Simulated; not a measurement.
# SrZrO3 (P4mm): a many-body input that goes wrong, and its mend

What is wrong with this input for SrZrO3 (P4mm)?

Method: G0W0 on LDA, plane waves, PAW; PAW set soft_1.

### Step 1. Set-up

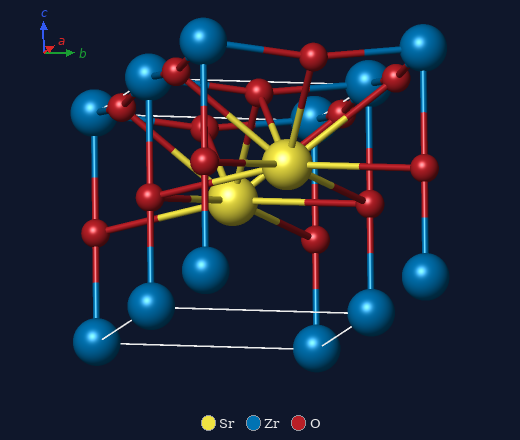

Start, viewed slightly off an axis; strontium yellow, zirconium blue, oxygen red. 2×1×1 cells are drawn. Some periodic images of atoms are drawn too.

The cell and positions are those that the Materials Project relaxed with its own functionals (PBE, PBE+U or r2SCAN), kept fixed.

### Step 2. First try

input.yaml reads:

```yaml
crystal:
  lattice:
    - [4.176861, 0.0, 0.0]
    - [0.0, 4.176861, 0.0]
    - [0.0, 0.0, 4.274988]
  atoms:
    - { symbol: Sr, position: [0.5, 0.5, 0.558984] }
    - { symbol: Zr, position: [0.0, 0.0, 0.004599] }
    - { symbol: O, position: [0.0, 0.0, 0.479002] }
    - { symbol: O, position: [0.5, 0.0, 0.950708] }
    - { symbol: O, position: [0.0, 0.5, 0.950708] }
kpoints:
  mp_grid: { grid: [4, 4, 4] }
hamiltonian:
  xc: lda
  pseudopotentials: { kind: paw, paw: { folder: soft_1 }, xc_functional: pbe }
scf:
  occupations: { method: fixed }
gw:
  n_empty_bands: 2
  ecut_chi: 80
  qp_bands: [v2, c2]
  qp_kpoints: band_edges
  screening: { model: contour_deformation }
```

On the command line:

```bash
$ dft run input.yaml --threads 3 --pin off --max-ram 92160MiB --backend cuda --events-out ev --progress --plain --runs-dir out --devices 1 --max-vram 13GiB
```

Numbers of over 12 decimals in the logs are rounded to 6 here.

Output:

```text
GPUs: using 1 of 1 available (devices: 1).
Engine: dft, x86_64-unknown-linux-gnu
Pseudopotentials: kind: paw
Pseudopotential: Sr, paw, valence charge 10, recommended cutoff 420 eV (normal), soft_1/Sr.paw
Pseudopotential: Zr, paw, valence charge 12, recommended cutoff 420 eV (normal), soft_1/Zr.paw
Pseudopotential: O, paw, valence charge 6, recommended cutoff 420 eV (normal), soft_1/O.paw
Functional definition: SPW92
  exchange = slater_x
  correlation = pw_c
device memory: the entry about to start is reckoned to put 0.7 GiB on a device that reports 32.0 GiB free (of which the cap on the GPU budget leaves the run 13.0 GiB)
GPU FFT provider: cuFFT
GPU libraries: cuBLAS 13.8.2, cuFFT 12.4.0, cuSOLVER 12.3.4
Crystal: 5 atoms, lattice volume = 74.582 Å³
Basis set: ecut = 420 eV, 1407 PW (Γ)
Bands: 25, of which v1, the nominal top of the filled ones, is band 20 counted from 1 (19 counted from 0)
Symmetry: 8 space group operations
Space group: P4mm (ITA 99), of the structure as read, at distance tolerance 4.2e-5 Å
k-points: 18 of 64 (time reversal used)
Non-local potential: Sr, projectors of the file, l = 0: 3, l = 1: 2, l = 2: 2
Non-local potential: Zr, projectors of the file, l = 0: 3, l = 1: 2, l = 2: 2, l = 3: 1
Non-local potential: O, projectors of the file, l = 0: 2, l = 1: 2, l = 2: 1
PAW form: soft (Blöchl's): semilocal exchange-correlation on the pseudo side does not see the compensation charge
PAW frozen core: Sr, regenerated for the run's functional, and the local potential with it (the file was generated under x = pbe(κ = 0.804, μ = 0.219515), c = pbe(β = 0.066725))
PAW frozen core: Zr, regenerated for the run's functional, and the local potential with it (the file was generated under x = pbe(κ = 0.804, μ = 0.219515), c = pbe(β = 0.066725))
PAW frozen core: O, regenerated for the run's functional, and the local potential with it (the file was generated under x = pbe(κ = 0.804, μ = 0.219515), c = pbe(β = 0.066725))
PAW one-centre angular grid: Sr, 110 points (default); XC on 64 Gauss nodes
PAW one-centre angular grid: Zr, 590 points (default); XC on 64 Gauss nodes
PAW one-centre angular grid: O, 110 points (default); XC on 64 Gauss nodes
Initial density: superposition of atomic densities (chi_scale 0.1, normalization cell, long waves kept (reshape's long-wave potential 0.00 eV rms))
Initial wavefunctions: pseudopotential atomic-orbital guess
GPU buffer pool allocated for 27000 grid points (all kernels)
GPU transforms: local potential and band sums: pruned to the plane-wave sphere, on 27×27×30
Functional: x = slater, c = lda
SCF iter   1: F=—  HF=-9197.164175 eV  |F-HF|=—  |Δ(HF+E_count)|=         —  Δρ=5.83e-2  dr2=1.92e0  ethr=3.10e-3  ⟨swp⟩=5.4  Hψ=2167  notcnv=0  defer=35
preconditioner: auto → Resta (q_TF=auto, 2.459 Å⁻¹)  ε∞=4.3  [insulator: Δε(μ)=2.618 eV  Ē_g=12.875 eV  n_scr=18 (ndim 8)  ℏωp=23.6 eV  f_vac=0.000  ε∞_Penn≈4.3]
SCF iter   2: F=—  HF=-9196.807404 eV  |F-HF|=—  |Δ(HF+E_count)|=   3.57e-1  Δρ=2.54e-2  dr2=5.51e-1  ethr=3.10e-3  ⟨swp⟩=2.9  Hψ=935  notcnv=0  defer=38
SCF iter   3: F=—  HF=-9196.723156 eV  |F-HF|=—  |Δ(HF+E_count)|=   8.42e-2  Δρ=1.41e-2  dr2=1.35e-1  ethr=1.38e-3  ⟨swp⟩=3.0  Hψ=745  notcnv=0  defer=47
SCF iter   4: F=—  HF=-9196.697438 eV  |F-HF|=—  |Δ(HF+E_count)|=   2.57e-2  Δρ=3.24e-3  dr2=5.93e-3  ethr=3.38e-4  ⟨swp⟩=2.8  Hψ=886  notcnv=0  defer=51
SCF iter   5: F=—  HF=-9196.699266 eV  |F-HF|=—  |Δ(HF+E_count)|=   1.83e-3  Δρ=3.58e-3  dr2=7.78e-3  ethr=1.48e-5  ⟨swp⟩=2.6  Hψ=826  notcnv=0  defer=52
SCF iter   6: F=—  HF=-9196.697706 eV  |F-HF|=—  |Δ(HF+E_count)|=   1.56e-3  Δρ=2.86e-4  dr2=5.64e-5  ethr=1.48e-5  ⟨swp⟩=2.2  Hψ=691  notcnv=0  defer=50
SCF iter   7: F=—  HF=-9196.697716 eV  |F-HF|=—  |Δ(HF+E_count)|=   9.71e-6  Δρ=5.29e-5  dr2=2.50e-6  ethr=1.41e-7  ⟨swp⟩=2.5  Hψ=875  notcnv=0  defer=47
SCF iter   8: F=-9196.697716 eV  HF=-9196.697716 eV  |F-HF|=3.91e-9  |Δ(HF+E_count)|=   2.21e-8  Δρ=8.82e-6  dr2=6.86e-8  ethr=2.50e-10  ⟨swp⟩=10.1  Hψ=2582  notcnv=0
SCF 1 converged in 8 iterations: F = -9196.697716 eV  dr2 = 6.86e-8
[...]
device memory: the entry about to start is reckoned to put 0.8 GiB on a device that reports 31.8 GiB free (of which the cap on the GPU budget leaves the run 13.0 GiB)
NSCF: frozen V_eff on 18 k-points, pencils in batches of 32, up to order 100
[...]
device memory: the entry about to start is reckoned to put 0.6 GiB on a device that reports 31.8 GiB free (of which the cap on the GPU budget leaves the run 13.0 GiB)
NSCF: frozen V_eff on 18 k-points, pencils in batches of 32, up to order 108
SCF converged after 8 iterations
Free energy (F): -9196.697716 eV
Harris-Foulkes:  -9196.697716 eV  (|F-HF|=3.91e-9)
Internal energy: -9196.697716 eV  (E = F + TS)
E sigma→0 (E₀):  -9196.697716 eV
Fermi energy:    7.982274 eV
--- Per-component energies (eV) ---
  E_band       = -208.038416
  E_kinetic    = 1049.314264
  E_local      = -2375.523436  (includes V_loc(G=0)·N_el)
  E_nonlocal   = 475.101919
  E_hartree    = 763.635867
  E_xc         = -539.511101
  E_vxc        = -611.109903  (∫ρ·V_xc dr)
  E_paw        = -5904.920637  (= ΣΔE_a)
  E_vpaw       = -273.097783  (= ΣTr[D̂ρ^β])
  E_aug_tail   = 0.002313  (compensation charges beyond the density's cutoff)
  E_ewald      = -2665.752204
  E_core_change = 0.955299  (= ΣΔE_core)
  E_smearing   = -0.000000  (= −TS)
  E_closure    = 0.000000  (closes the sum)
  Σ components = -9196.697716   (vs F -9196.697716, Δ=0.00e0)
--- Band table (eV; the first three rows and the last of 18) ---
  k-point 0: bands = [... 16 lower, 6.9719, 7.4424, 7.4424, 7.6166, 11.2023, 11.7886, 11.7886, 12.0404, ... 1 higher]
  k-point 1: bands = [... 16 lower, 6.5710, 6.5710, 7.5332, 7.5332, 11.3523, 12.6859, 12.6859, 13.1117, ... 1 higher]
  k-point 2: bands = [... 16 lower, 6.3121, 6.3304, 7.5597, 7.5597, 11.5248, 13.7024, 13.7024, 14.4292, ... 1 higher]
  k-point 17: bands = [... 16 lower, 4.8700, 7.8374, 7.9710, 7.9710, 14.0868, 14.0868, 14.2671, 14.2979, ... 1 higher]
```

Wall time 8.6 s (1 × NVIDIA H100 80GB HBM3 (shared by 6 runs) with 3 threads of AMD EPYC 7R13 (Zen 3), shared host); peak memory 0.9 GiB.

Reading the cycles: dr2 is the Hartree energy of the density residual (eV), the measure of convergence; HF is the Harris–Foulkes estimate of the energy, which meets the free energy F at convergence.

**What went wrong?**

The self-consistent loop converged; the step after it was not made. The program's words: G₀W₀ refused: the quasiparticle rows reach c2, inside the degenerate multiplet of c2 to c3 at k-index 0, which gw.n_empty_bands = 2 cuts: a row's own level would stand in its own sum at a weight under one; raise gw.n_empty_bands to 3 or more, or end gw.qp_bands at c1 or below

The fault: two empty bands. The screening and the self-energy are sums over empty states, and two bands hold almost none of them; where the cut also splits a degenerate level, the program refuses for that.

### Step 3. A better input

G0W0 replaces the xc potential by the self-energy, built once from these orbitals. Only a window of levels is corrected, while the sums run over the empty bands that the input names. This step takes PAW set soft_1 files.

Edit input.yaml of step 2 so:

```diff
@@ -19,4 +19,4 @@
 gw:
-  n_empty_bands: 2
-  ecut_chi: 80
+  n_empty_bands: 97
+  ecut_chi: 69
   qp_bands: [v2, c2]
```

Output:

```text
GPUs: using 1 of 1 available (devices: 1).
[...]
GPU FFT provider: cuFFT
GPU libraries: cuBLAS 13.8.2, cuFFT 12.4.0, cuSOLVER 12.3.4
Crystal: 5 atoms, lattice volume = 74.582 Å³
Basis set: ecut = 420 eV, 1407 PW (Γ)
Bands: 25, of which v1, the nominal top of the filled ones, is band 20 counted from 1 (19 counted from 0)
[... 1 set-up line as in the run before ...]
[...]
k-points: 18 of 64 (time reversal used)
[...]
GPU buffer pool allocated for 27000 grid points (all kernels)
[...]
SCF iter   1: F=—  HF=-9197.164175 eV  |F-HF|=—  |Δ(HF+E_count)|=         —  Δρ=5.83e-2  dr2=1.92e0  ethr=3.10e-3  ⟨swp⟩=5.4  Hψ=2167  notcnv=0  defer=35
[...]
SCF iter   8: F=-9196.697716 eV  HF=-9196.697716 eV  |F-HF|=3.91e-9  |Δ(HF+E_count)|=   2.21e-8  Δρ=8.82e-6  dr2=6.86e-8  ethr=2.50e-10  ⟨swp⟩=10.1  Hψ=2582  notcnv=0
SCF 1 converged in 8 iterations: F = -9196.697716 eV  dr2 = 6.86e-8
[...]
0    19      7.4424   -25.7053     4.6531   -20.8597  0.7540     7.2493     7.2498  root
     0    20      7.6166   -26.4778     4.8492   -21.4309  0.7541     7.4183     7.4188  root
     0    21     11.2023    -9.5170    -4.6310   -15.6753  0.8118    12.7558    12.7296  root
     0    22     11.7886   -10.3540    -4.4479   -16.3463  0.8057    13.3604    13.3329  root
     1    19      7.5332   -26.1569     4.7777   -21.1787  0.7540     7.3322     7.3327  root
     1    20      7.5332   -26.1569     4.7777   -21.1787  0.7540     7.3322     7.3327  root
     1    21     11.3523    -9.7105    -4.7071   -15.9690  0.8095    12.9317    12.9036  root
     1    22     12.6859   -11.2853    -4.6021   -17.5311  0.7927    14.3662    14.3296  root
[...]
17    19      7.9710   -25.3463     4.6499   -20.4852  0.7488     7.7592     7.7598  root
    17    20      7.9710   -25.3463     4.6499   -20.4852  0.7488     7.7592     7.7598  root
    17    21     14.0868    -8.1417    -4.3787   -14.0400  0.8135    15.6362    15.6064  root
    17    22     14.0868    -8.1417    -4.3787   -14.0400  0.8135    15.6362    15.6064  root
[key lines of the parts left out:]
SCF converged after 8 iterations
Free energy (F): -9196.697716 eV
Fermi energy:    7.982274 eV
```

Elapsed: 18 s, on 1 × NVIDIA H100 80GB HBM3 (shared by 6 runs) with 3 threads; peak memory 1.1 GiB.

This step gave:

- bands summed: 117
- RPA ε∞ on this mesh (eigenvalues): 4.445, 4.447, 4.447
- plane waves in the screening matrix: 93
- q-points in the mesh: 64
- G0W0 gap on the mesh: 4.958 eV
- k of the valence top: 0, -0.5, -0.5
- k of the conduction bottom: 0, 0, 0
- starting gap on the mesh: 3.220 eV
- Z at the valence top: 0.7489
- Z at the conduction bottom: 0.8118
- least direct G0W0 gap on the computed points: 5.311 eV

The gap on the mesh goes from 3.22 eV to 4.96 eV, a correction of +1.74 eV. Between the two edge states, bare exchange in place of the xc potential would open the gap by 11.02 eV, and correlation takes back 9.28 eV.

### Step 4. What came out

| Property | Result |
| --- | --- |
| first try | the many-body step was refused after 8.6 s |
| better run | G0W0 gap on the mesh 4.96 eV (4×4×4 mesh, 97 empty bands, screening to 69 eV, PAW set soft_1 files) |

In words: The second run differs in: empty bands and screening cutoff (eV). Bands and cutoff are finite, so the gap is not at the basis limit. The miss can reach some tenths of an eV and take either sign; the mesh is an error of its own. The 4×4×4 mesh is coarse for this cell (its supercell is 17 Å along the shortest edge). The RPA ε∞ on it, from the LDA start, is 4.44 and 4.45; such meshes misread the long-range screening, most where the gap is narrow. The many-body steps are scalar-relativistic: spin-orbit coupling is not in them.

[Paths, hosts, dates, memory and timing lines, banners, echoed tables and standing remarks are left out of the program output.]

[Logs are printed without paths, hosts, clocks, repeated set-up lines and the standing remarks that a program may print on its own settings, such as how far it seeks lower states.]

[Runs of the session that timed out or met a known fault of the program may be left out.]

[Cells called generated may have been cut or substituted from an entry of the Crystallography Open Database or the Materials Project.]

[Hosts, paths, dates, database ids (printed as entryN), source tags and the programs' standing remarks are cut or masked in the printed files.]
